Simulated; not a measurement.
# Zn₂SeS: electron bands

A single layer of Zn₂SeS with a square cell, 2.8 Å from its lowest to its highest nuclei, with a = 4.046 Å in the plane. These bands were computed with PBE (a plane-wave cutoff of 420 eV and 7 × 7 × 1 k-points). Zero is the top of the valence band.

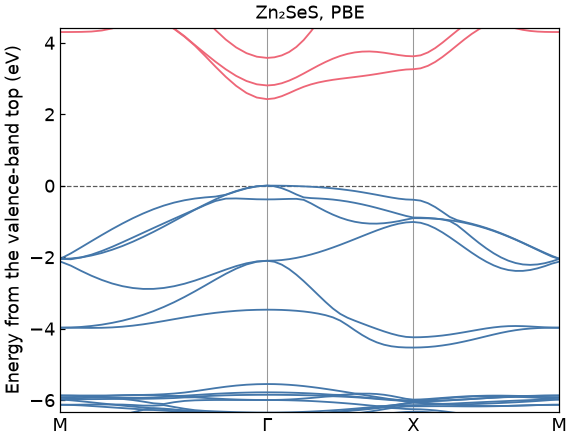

Both band edges lie at Γ on this path. The gap is 2.42 eV and direct on this path, to within 0.01 eV. The top valence bands (6 of them) reach down to −4.5 eV. PBE as a rule gives too small a gap, so the measured one is probably larger. Spin–orbit coupling isn't included.

```
point  highest filled (eV)  lowest empty (eV)  difference (eV)
    M                −2.05               4.30             6.34
    Γ                 0.00               2.42             2.42
    X                −0.40               3.26             3.65
```

Measured cost: 9.9 s on 4 threads of Intel Xeon Platinum 8488C (Sapphire Rapids), shared host (SCF and bands, PBE, Zn2SeS, 4 atoms, k-mesh 7×7×1, cutoff 420 eV).
